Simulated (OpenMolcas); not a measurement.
# V³⁺ among point charges: CASSCF levels and susceptibility

How does a field of 6 point charges split the states of V³⁺, and what χT follows?

Method: state-averaged CASSCF, spin-orbit coupling by RASSI with atomic mean-field integrals. Code: OpenMolcas 26.06.

1 further run of the same task is left out (it didn't finish).

## (1) What is computed

| Item | Value |
| --- | --- |
| Species | V³⁺ (vanadium, Z = 23, 20 electrons) |
| Basis | ANO-RCC-VDZP [5s4p2d1f], 34 functions |
| Scalar Hamiltonian | DKH2, point nucleus |
| Inactive shells | 1s 2s 2p 3s 3p |
| Active space | 2 electrons in 5 orbitals (3d) |
| Some configurations of this space | 3d² |
| Orbitals | optimised for each spin and parity, averaged over all roots |

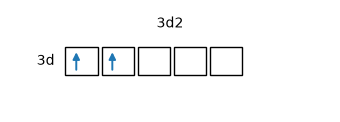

Outer shells as boxes.

The ion sits among 6 point charges of -2 e arranged as a trigonal antiprism (D3d), 1.84 Å from the ion, with a polar angle of 49.8° against the regular 54.74°. The active orbitals were held to one l.

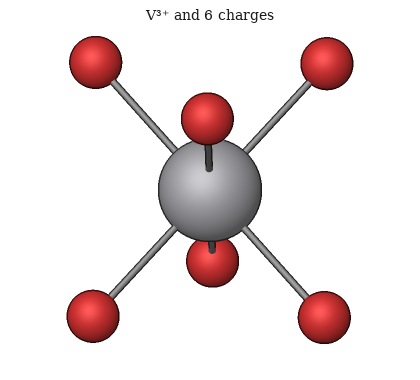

The ion and the point charges (red).

Each step is its own input file, run in one work folder so that later steps find the files of earlier ones. Labels, J, g values, rates, χT and fits are worked out afterwards by a script from the matrices that RASSI stores. The input lists half of the charges; inversion (Group=XYZ) makes the rest.

## (2) Basis and integrals

Contents of a.inp:

```
&GATEWAY
Coord
1

V 0.0 0.0 0.0
Basis=ANO-RCC-VDZP
Group=XYZ
NoMove
AngMom=0.0 0.0 0.0
AMFI
XField
3 Angstrom 0
0.000000 1.405580 1.187411 -2.000000
1.217268 -0.702790 1.187411 -2.000000
1.217268 0.702790 -1.187411 -2.000000
&SEWARD
```

The log of the run:

```text
Basis set label: V.ANO-RCC...5S4P2D1F.

      Electronic valence basis set:
      ------------------
      Associated Effective Charge  23.000000 au
      Associated Actual Charge     23.000000 au
      Nuclear Model: Point charge

      Shell  nPrim  nBasis  Cartesian Spherical Contaminant
         s      21       5        X
         p      15       4        X
         d      10       2                 X
         f       6       1                 X
                  Relativistic Douglas-Kroll-Hess integrals:
                    - DKH order of Hamiltonian: 2
                    - DKH order of Properties : 0
                  Atomic mean-field integrals
```

## (3) Reference wave functions, triplets of even parity, 10 roots

Contents of a.inp:

```
&RASSCF
FileOrb=start.orb
Symmetry=1
Spin=3
nActEl=2 0 0
Inactive=3 6
Ras2=5 0
CIRoot=10 10 1
SDav=10
CIMx=300
Iter=120 100
PrWF=0.3
OrbListing=Nothing
MaxOrb=0
SupSym
1
10 4 5 6 7 8 11 12 13 14 15
0
>>> COPY $Project.JobIph JOB001
```

start.orb holds the contracted functions of the basis, ordered by shell, or the orbitals of the step before.

The log of the run:

```text
Wave function specifications:
      -----------------------------

      Number of closed shell electrons          18
      Number of electrons in active shells       2
      Max number of holes in RAS1 space          0
      Max nr of electrons in RAS3 space          0
      Number of inactive orbitals                9
      Number of active orbitals                  5
      Number of secondary orbitals              20
      Spin quantum number                      1.0
      State symmetry                             1
Orbital specifications:
      -----------------------

      Symmetry species                           1   2
                                                ag  au
      Frozen orbitals                            0   0
      Inactive orbitals                          3   6
      Active orbitals                            5   0
      RAS1 orbitals                              0   0
      RAS2 orbitals                              5   0
      RAS3 orbitals                              0   0
      Secondary orbitals                         7  13
      Deleted orbitals                           0   0
      Number of basis functions                 15  19
      Number of CSFs                            10
      Number of root(s) required                10
      Iter CI   SX   CI       RASSCF       Energy    max ROT     max BLB   max BLB  Level Ln srch  Step   QN
          iter iter root      energy       change     param      element    value   shift minimum  type update
 Nr of preliminary CI iterations:   1
        1   1    7    0  -956.57020609    0.00E+00   2.87E-01*   6  12 2 -3.51E-01*  0.00   0.00    SX    NO
        2   1    8    0  -956.70393956   -1.34E-01* -1.18E-01*   5  11 2  1.45E-01*  0.11   0.00    SX    NO
        3   1    7    0  -956.71330670   -9.37E-03* -8.96E-02    6  12 2 -5.08E-02*  0.00   0.00    SX    NO
        4   1    7    0  -956.71558475   -2.28E-03*  6.14E-02    5  11 2  3.75E-02*  0.07   0.00    SX    NO
        5   1    7    0  -956.71672284   -1.14E-03* -2.25E-02    6  12 2 -2.44E-02*  0.02   0.60    LS   YES
        6   1    6    0  -956.71766540   -9.43E-04* -2.71E-03    6  12 2 -1.69E-03*  0.04   1.09    QN   YES
        7   1    5    0  -956.71767304   -7.64E-06*  1.86E-04    3  12 2  5.94E-05   0.04   0.99    QN   YES
        8   1    4    0  -956.71767307   -3.01E-08*  5.03E-05    5  11 2  2.02E-05   0.04   0.80    QN   YES
        9   1    3    0  -956.71767307   -2.24E-09  -3.31E-06    5  11 2  2.06E-06   0.04   1.00    QN   YES
      Convergence after  9 iterations
       10   1    3    0  -956.71767307   -7.50E-12  -3.31E-06    6  12 2 -5.53E-07   0.04   1.00    QN   YES
      Natural orbitals and occupation numbers for root  1
      sym 1:   0.998705   0.998705   0.000000   0.001295   0.001295
      Natural orbitals and occupation numbers for root  2
      sym 1:   0.014749  -0.000000   0.985251   0.014749   0.985251
      Natural orbitals and occupation numbers for root  3
      sym 1:   0.985251  -0.000000   0.985251   0.014749   0.014749
::    RASSCF root number  1 Total energy:   -956.77142345
::    RASSCF root number  2 Total energy:   -956.76303924
::    RASSCF root number  3 Total energy:   -956.76303924
::    RASSCF root number  4 Total energy:   -956.74026403
::    RASSCF root number  5 Total energy:   -956.73095047
::    RASSCF root number  6 Total energy:   -956.73095047
::    RASSCF root number  7 Total energy:   -956.70702168
::    RASSCF root number  8 Total energy:   -956.66791819
::    RASSCF root number  9 Total energy:   -956.65106196
::    RASSCF root number 10 Total energy:   -956.65106196
```

## (4) Reference wave functions, singlets of even parity, 15 roots

Contents of a.inp:

```
&RASSCF
FileOrb=start.orb
Symmetry=1
Spin=1
nActEl=2 0 0
Inactive=3 6
Ras2=5 0
CIRoot=15 15 1
SDav=15
CIMx=300
Iter=120 100
PrWF=0.3
OrbListing=Nothing
MaxOrb=0
SupSym
1
10 4 5 6 7 8 11 12 13 14 15
0
>>> COPY $Project.JobIph JOB002
```

The log of the run:

```text
Wave function specifications:
      -----------------------------

      Number of closed shell electrons          18
      Number of electrons in active shells       2
      Max number of holes in RAS1 space          0
      Max nr of electrons in RAS3 space          0
      Number of inactive orbitals                9
      Number of active orbitals                  5
      Number of secondary orbitals              20
      Spin quantum number                      0.0
      State symmetry                             1
Orbital specifications:
      -----------------------

      Symmetry species                           1   2
                                                ag  au
      Frozen orbitals                            0   0
      Inactive orbitals                          3   6
      Active orbitals                            5   0
      RAS1 orbitals                              0   0
      RAS2 orbitals                              5   0
      RAS3 orbitals                              0   0
      Secondary orbitals                         7  13
      Deleted orbitals                           0   0
      Number of basis functions                 15  19
      Number of CSFs                            15
      Number of root(s) required                15
      Iter CI   SX   CI       RASSCF       Energy    max ROT     max BLB   max BLB  Level Ln srch  Step   QN
          iter iter root      energy       change     param      element    value   shift minimum  type update
 Nr of preliminary CI iterations:   1
        1   1    7    0  -956.64622191    0.00E+00  -3.65E-02    8  15 1 -7.14E-03*  0.04   0.00    SX    NO
        2   1    7    0  -956.64674641   -5.25E-04* -2.39E-02    4  11 2 -1.49E-02*  0.01   0.00    SX    NO
        3   1    7    0  -956.64687019   -1.24E-04*  1.89E-02    4  11 2  9.75E-03*  0.03   0.00    SX    NO
        4   1    7    0  -956.64694095   -7.08E-05*  1.43E-02    5  10 2 -7.33E-03*  0.02   0.00    SX    NO
        5   1    7    0  -956.64697944   -3.85E-05*  6.03E-03    5  10 2  5.50E-03*  0.03   0.57    LS   YES
        6   1    5    0  -956.64703002   -5.06E-05*  1.63E-04    5  10 2  1.16E-04*  0.02   1.02    QN   YES
        7   1    4    0  -956.64703004   -2.56E-08* -1.71E-05    6  13 1 -3.46E-06   0.02   0.98    QN   YES
        8   1    3    0  -956.64703004   -9.52E-11   4.65E-06    6  13 1  1.30E-06   0.02   0.76    QN   YES
      Convergence after  8 iterations
        9   1    3    0  -956.64703004   -1.17E-11   4.65E-06    8  12 1 -2.87E-08   0.02   0.76    QN   YES
      Natural orbitals and occupation numbers for root  1
      sym 1:   0.982566   0.000005   0.017732   0.017164   0.982533
      Natural orbitals and occupation numbers for root  2
      sym 1:   0.982157   0.023277   0.005089   0.006535   0.982942
      Natural orbitals and occupation numbers for root  3
      sym 1:   0.735713   0.055010   0.418554   0.055010   0.735713
::    RASSCF root number  1 Total energy:   -956.71008991
::    RASSCF root number  2 Total energy:   -956.71008991
::    RASSCF root number  3 Total energy:   -956.70500367
::    RASSCF root number  4 Total energy:   -956.69357597
::    RASSCF root number  5 Total energy:   -956.69357597
::    RASSCF root number  6 Total energy:   -956.66415469
::    RASSCF root number  7 Total energy:   -956.66415469
::    RASSCF root number  8 Total energy:   -956.65153469
::    RASSCF root number  9 Total energy:   -956.64597778
::    RASSCF root number 10 Total energy:   -956.63001211
::    RASSCF root number 11 Total energy:   -956.62138810
::    RASSCF root number 12 Total energy:   -956.62138810
::    RASSCF root number 13 Total energy:   -956.60290945
::    RASSCF root number 14 Total energy:   -956.60290945
::    RASSCF root number 15 Total energy:   -956.48868617
```

## (5) RASSI: spin-orbit coupling between the states

Contents of a.inp:

```
&RASSI
NrOfJobIphs=2 10 15
1 2 3 4 5 6 7 8 9 10
1 2 3 4 5 6 7 8 9 10 11 12 13 14 15
IphNames
JOB001
JOB002
EJob
SpinOrbit
DIPRint=1.0
SOCoupling=1000.0
Subsets=2
Property=9
'ANGMOM' 1 'ANGMOM' 2 'ANGMOM' 3 'MLTPL  1' 1 'MLTPL  1' 2 'MLTPL  1' 3
'AMFI' 1 'AMFI' 2 'AMFI' 3
SOProperty=3
'ANGMOM' 1 'ANGMOM' 2 'ANGMOM' 3
```

The log of the run:

```text
SPIN-FREE ENERGIES:
  (Shifted by EMIN (a.u.) =       -956.7714234497)

 SF State       Relative EMIN(au)   Rel lowest level(eV)    D:o, cm**(-1)      L_eff

     1             0.0000000000        0.0000000000              0.0000         2.8
     2             0.0083842063        0.2281458761           1840.1206         3.0
     3             0.0083842063        0.2281458761           1840.1206         3.0
     4             0.0311594194        0.8478909975           6838.7021         3.0
     5             0.0404729763        1.1013257898           8882.7915         2.9
     6             0.0404729763        1.1013257898           8882.7915         2.9
    11             0.0613335411        1.6689706776          13461.1563         3.2
    12             0.0613335411        1.6689706776          13461.1563         3.2
     7             0.0644017694        1.7524614229          14134.5546         2.5
    13             0.0664197818        1.8073743369          14577.4571         2.1
    14             0.0778474759        2.1183377339          17085.5461         2.7
    15             0.0778474759        2.1183377339          17085.5461         2.7
     8             0.1035052582        2.8165215589          22716.7784         2.0
    16             0.1072687587        2.9189316253          23542.7713         3.2
    17             0.1072687587        2.9189316253          23542.7713         3.2
    18             0.1198887597        3.2623393472          26312.5413         3.8
    10             0.1203614945        3.2752031153          26416.2946         1.1
     9             0.1203614945        3.2752031153          26416.2946         1.1
    19             0.1254456695        3.4135505656          27532.1421         4.0
    20             0.1414113419        3.8479986451          31036.2021         3.8
    21             0.1500353503        4.0826698664          32928.9532         3.9
    22             0.1500353508        4.0826698821          32928.9533         3.9
    23             0.1685139993        4.5854995234          36984.5479         3.4
    24             0.1685139993        4.5854995234          36984.5479         3.4
    25             0.2827372794        7.6936733148          62053.6602         1.0
     Dipole printing threshold changed to   1.00000000E+00
Eigenvalues of complex Hamiltonian:
   -----------------------------------
  (Shifted by EMIN (a.u.) =       -956.7714234497)

 SO State       Relative EMIN(au)   Rel lowest level(eV)    D:o, cm**(-1)     J-value

     1            -0.0001137476        0.0000000000              0.0000         2.3
     2            -0.0000972148        0.0004498824              3.6285         2.1
     3            -0.0000972148        0.0004498824              3.6285         2.1
     4             0.0075390025        0.2082419389           1679.5845         2.5
     5             0.0075390025        0.2082419388           1679.5845         2.5
     6             0.0083685936        0.2308162636           1861.6587         2.7
     7             0.0083685936        0.2308162635           1861.6587         2.7
     8             0.0091344503        0.2516562871           2029.7448         2.5
     9             0.0092380597        0.2544756426           2052.4845         2.7
    10             0.0311487346        0.8506954792           6861.3218         1.6
    11             0.0311487346        0.8506954792           6861.3218         1.6
    12             0.0311808477        0.8515693207           6868.3698         1.8
    13             0.0400572453        1.0931084035           8816.5139         2.9
    14             0.0401475907        1.0955668285           8836.3424         2.9
    15             0.0404527594        1.1038708923           8903.3192         3.1
    16             0.0404527594        1.1038708923           8903.3192         3.1
    17             0.0408422880        1.1144705035           8988.8108         3.0
    18             0.0408422880        1.1144705035           8988.8108         3.0
    19             0.0613051058        1.6712921437          13479.8802         1.8
    20             0.0613051058        1.6712921439          13479.8802         1.8
    21             0.0640331146        1.7455250438          14078.6089         2.2
    22             0.0644987572        1.7581958257          14180.8057         2.0
    23             0.0644987572        1.7581958256          14180.8057         2.0
    24             0.0668694943        1.8227068686          14701.1223         2.0
    25             0.0778543557        2.1216201749          17112.0207         2.0
    26             0.0778543557        2.1216201749          17112.0207         2.0
    27             0.1033387935        2.8150870562          22705.2083         2.1
    28             0.1033387935        2.8150870560          22705.2083         2.1
    29             0.1034835259        2.8190254229          22736.9734         2.3
    30             0.1074211799        2.9261744480          23601.1886         1.9
    31             0.1074211799        2.9261744477          23601.1886         1.9
    32             0.1195991511        3.2575539256          26273.9443         2.2
    33             0.1199055269        3.2658908357          26341.1860         1.1
    34             0.1202123688        3.2742404292          26408.5300         2.2
    35             0.1204037517        3.2794482242          26450.5337         1.4
    36             0.1204037517        3.2794482243          26450.5337         1.4
    37             0.1208382858        3.2912724989          26545.9030         1.1
    38             0.1208382858        3.2912724990          26545.9030         1.1
    39             0.1254553504        3.4169092260          27559.2315         2.8
    40             0.1414362436        3.8517714835          31066.6321         3.7
    41             0.1500496300        4.0861536678          32957.0519         3.7
Weights of the five most important spin-orbit-free states for each spin-orbit state.

 SO State  Total energy (au)           Spin-free states, spin, and weights
 -------------------------------------------------------------------------------------------------------
    1        -0.000114       1 1.0  0.9909    3 1.0  0.0042    2 1.0  0.0042   13 0.0  0.0002    6 1.0  0.0002
    2        -0.000097       1 1.0  0.9931    3 1.0  0.0046    4 1.0  0.0012    2 1.0  0.0008    5 1.0  0.0002
    3        -0.000097       1 1.0  0.9931    2 1.0  0.0046    4 1.0  0.0012    3 1.0  0.0008    6 1.0  0.0002
    4         0.007539       2 1.0  0.4994    3 1.0  0.4992    6 1.0  0.0012   11 0.0  0.0001    5 1.0  0.0001
    5         0.007539       3 1.0  0.4994    2 1.0  0.4992    5 1.0  0.0012   12 0.0  0.0001    6 1.0  0.0001
    6         0.008369       3 1.0  0.9927    1 1.0  0.0055    5 1.0  0.0005    6 1.0  0.0005    4 1.0  0.0005
    7         0.008369       2 1.0  0.9927    1 1.0  0.0055    6 1.0  0.0005    5 1.0  0.0005    4 1.0  0.0005
    8         0.009134       3 1.0  0.4992    2 1.0  0.4992    4 1.0  0.0013    6 1.0  0.0001    5 1.0  0.0001
    9         0.009238       3 1.0  0.4957    2 1.0  0.4957    1 1.0  0.0084   18 0.0  0.0000    6 1.0  0.0000
   10         0.031149       4 1.0  0.9962    1 1.0  0.0011    7 1.0  0.0008    3 1.0  0.0006    5 1.0  0.0005
   11         0.031149       4 1.0  0.9962    1 1.0  0.0011    7 1.0  0.0008    2 1.0  0.0006    6 1.0  0.0005
   12         0.031181       4 1.0  0.9980    2 1.0  0.0007    3 1.0  0.0007    6 1.0  0.0004    5 1.0  0.0004
```

Time for these steps: 4.8 s (1 thread, shared host).

States without spin-orbit coupling:

```
state  degeneracy  E (cm-1)  free-ion L (%)
  3A2           1         0          F (89)
   3E           2      1840          F (99)
  3A1           1      6839         F (100)
   3E           2      8883          F (97)
   1E           2     13461          G (55)
  3A2           1     14135          F (71)
  1A1           1     14577          D (89)
   1E           2     17086          D (72)
  3A2           1     22717          P (60)
   1E           2     23543          G (55)
  1A1           1     26313          G (90)
   3E           2     26416          P (96)
  1A2           1     27532         G (100)
  1A1           1     31036          G (93)
   1E           2     32929          G (95)
   1E           2     36985          G (67)
  1A1           1     62054          S (89)
```

With spin-orbit coupling:

| E (cm-1) | Degeneracy | Label | 2S+1 | g |
| --- | --- | --- | --- | --- |
| 0.0 | 1 | A1 | 3 |  |
| 3.6 | 2 | E | 3 | 0.00 0.00 3.67 |
| 1680 | 2 | E | 3 | 0.00 0.00 0.54 |
| 1862 | 2 | E | 3 | 0.00 0.00 3.37 |
| 2030 | 1 | A2 | 3 |  |
| 2052 | 1 | A1 | 3 |  |
| 6861 | 2 | E | 3 | 0.00 0.00 4.04 |
| 6868 | 1 | A2 | 3 |  |
| 8817 | 1 | A1 | 3 |  |
| 8836 | 1 | A2 | 3 |  |
| 8903 | 2 | E | 3 | 0.00 0.00 1.55 |
| 8989 | 2 | E | 3 | 0.00 0.00 5.58 |
| 13480 | 2 | E | 1 | 0.00 0.00 4.74 |
| 14079 | 1 | A1 | 3 |  |
| 14181 | 2 | E | 3 | 0.00 0.00 4.24 |
| 14701 | 1 | A1 | 1 |  |
| 17112 | 2 | E | 1 | 0.00 0.00 3.43 |
| 22705 | 2 | E | 3 | 0.00 0.00 4.03 |
| 22737 | 1 | A1 | 3 |  |
| 23601 | 2 | E | 1 | 0.00 0.00 4.05 |
| 26274 | 1 | A1 | 3 |  |
| 26341 | 1 | A2 | 3 |  |
| 26409 | 1 | A1 | 1 |  |
| 26451 | 2 | E | 3 | 0.00 0.00 1.88 |

Principal g values are given for doublets only; a zero marks a field direction without first-order Zeeman splitting.

Powder χT (cm³ K/mol): 0.55 at 2 K, 0.76 at 5 K, 0.80 at 10 K, 0.82 at 20 K, 0.84 at 50 K, 0.86 at 100 K, 0.89 at 150 K, 0.91 at 200 K, 0.93 at 250 K, 0.96 at 300 K.

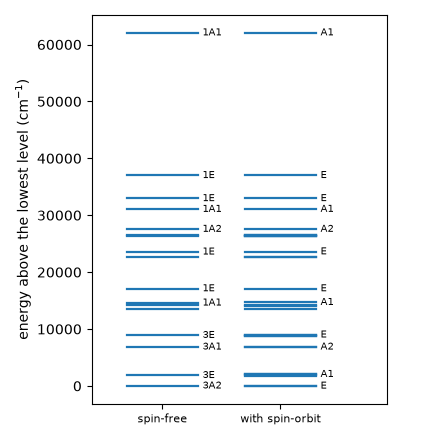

The states in the field without (left) and with (right) spin-orbit coupling.

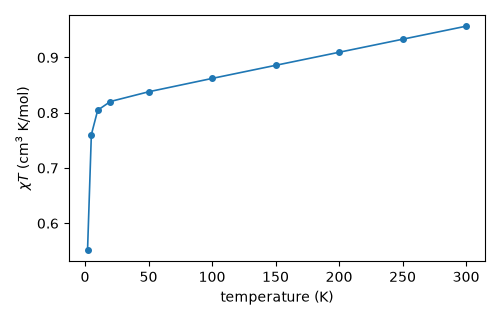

χT against temperature.

Orbitals of the lowest block (energies include the constant potential of the surroundings):

```
shell     space  energy (hartree)  mean occupation  ⟨r²⟩ (bohr²)
   1s  inactive         -200.7095            2.000       0.00589
   2s  inactive          -22.0263            2.000         0.111
   2p  inactive          -17.9323            6.000        0.0916
   3s  inactive           -1.0280            2.000          1.03
   3p  inactive            0.1834            6.000          1.17
   3d      RAS2                              2.000          1.77
```

## (6) Outcome

```
                                            quantity                            value
                                              method                           CASSCF
                              spin-free ground state  3A2, 1-fold in its orbital part
first state of the same spin within the active space                  3E at 1840 cm⁻¹
                                        lowest level                        1-fold A1
                                          next level                         3.6 cm⁻¹
                                         χT at 300 K                   0.96 cm³ K/mol
                           effective moment at 300 K                          2.77 μB
```

**Reading.** The spin-free ground state (3A2) comes to 89 % from free-ion F terms and keeps the highest spin of the shell. χT at 300 K is 0.96, against 1.00 cm³ K/mol for the spin alone; near agreement at one temperature doesn't show that the orbital moment is quenched. The field of point charges can differ much from that of real complexes. This is an electrostatic model: the charges have no orbitals.

Time and hardware: the OpenMolcas run behind this took 4.8 s of wall time on one thread (processor not recorded).
